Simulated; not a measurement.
# Charge states of Pt_Al in AlN

Pt on an Al site (Pt_Al) in AlN (P6₃mc), in a supercell of 72 atoms, by r²SCAN. Formation energies are given with chemical potentials of the pure elements. For Al that is the Al-rich limit. Other conditions shift all charge states alike, by an amount that depends on the compounds of Pt too. Each straight piece belongs to one charge state, whose charge is the slope; dots mark the transition levels.

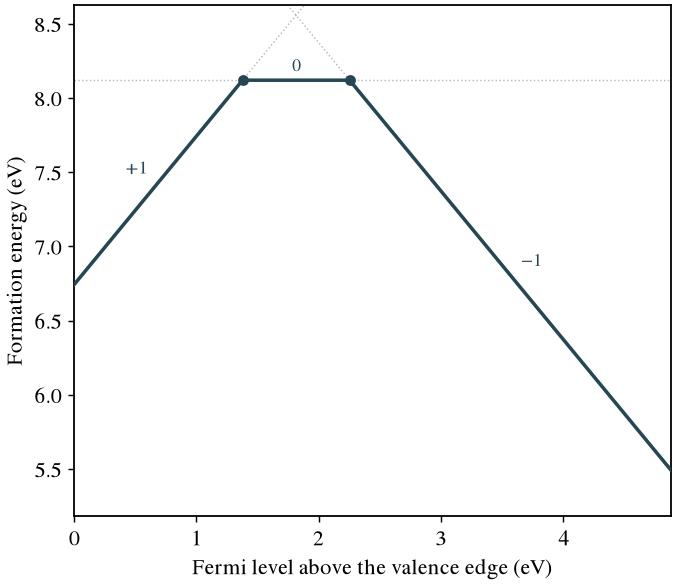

As the Fermi level rises through the gap, the lowest state goes +1 → 0 → −1. The transition levels are ε(+1/0) = 1.38 eV and ε(0/−1) = 2.25 eV above the valence edge.

```
charge state  formation energy at the valence edge (eV)  at the conduction edge (eV)
          +1                                       6.74                        11.62
           0                                       8.12                         8.12
          −1                                      10.37                         5.50
```

Charge states from +1 to −1 were run. Charged states carry corrections for the periodic images and the potential's zero, of up to 0.58 eV. The gap is 4.88 eV in r²SCAN, as a rule still less than the measured one. Pt is taken from the pure element. If one of its compounds is more stable under these conditions, the defect costs more, by the same amount in every charge state.

Unless a measurement is named, the values are calculated.

Measured cost of this study's runs, whether or not they are used above, all on 4 threads of Arm Neoverse V1, shared host:

| run | level | formula | atoms | charge | k-mesh | cutoff | runs | wall time |
| --- | --- | --- | --- | --- | --- | --- | --- | --- |
| relaxation of atoms | r2SCAN | Al35PtN36 | 72 | -1 | 1×1×1 | 500 eV | 1 | 3.6 min |
| relaxation of atoms | r2SCAN, spin-polarised | Al35PtN36 | 72 | 0 | 1×1×1 | 500 eV | 1 | 3.8 min |
| relaxation of atoms | r2SCAN | Al35PtN36 | 72 | +1 | 1×1×1 | 500 eV | 1 | 2.2 min |
| relaxation of atoms | r2SCAN, spin-polarised | Al35PtN36 | 72 | +1 | 1×1×1 | 500 eV | 1 | 3.2 min |
| relaxation of atoms | r2SCAN, spin-polarised | Al35PtN36 | 72 | -1 | 1×1×1 | 500 eV | 1 | 4.5 min |
| relaxation of atoms and bands | r2SCAN | AlN | 8 | 0 | 3×3×1 | 500 eV | 1 | 11 s |
| SCF, from a saved state | r2SCAN | Al35PtN36 | 72 | -1 | 2×2×2 | 500 eV | 1 | 87 s |
| SCF, from a saved state | r2SCAN, spin-polarised | Al35PtN36 | 72 | 0 | 2×2×2 | 500 eV | 4 | 4.6 to 5.9 min each |
| SCF and fields at the nuclei, from a saved state | r2SCAN, spin-polarised | Al35PtN36 | 72 | 0 | 2×2×2 | 500 eV | 1 | 3.8 min |
| SCF, from a saved state | r2SCAN | Al35PtN36 | 72 | +1 | 2×2×2 | 500 eV | 1 | 89 s |
| SCF and fields at the nuclei, from a saved state | r2SCAN, spin-polarised | Al35PtN36 | 72 | +1 | 2×2×2 | 500 eV | 1 | 3.3 min |
| SCF and fields at the nuclei, from a saved state | r2SCAN, spin-polarised | Al35PtN36 | 72 | -1 | 2×2×2 | 500 eV | 1 | 3.7 min |
| SCF and bands | r2SCAN | AlN | 8 | 0 | 6×6×2 | 500 eV | 1 | 7.5 s |
| place-levels (post-processing) | r2SCAN | Al35PtN36 | 72 | 0 | – | – | 1 | 0.64 s |

Each time is that of one step. Some steps read the files of earlier runs, which need not all be listed here.
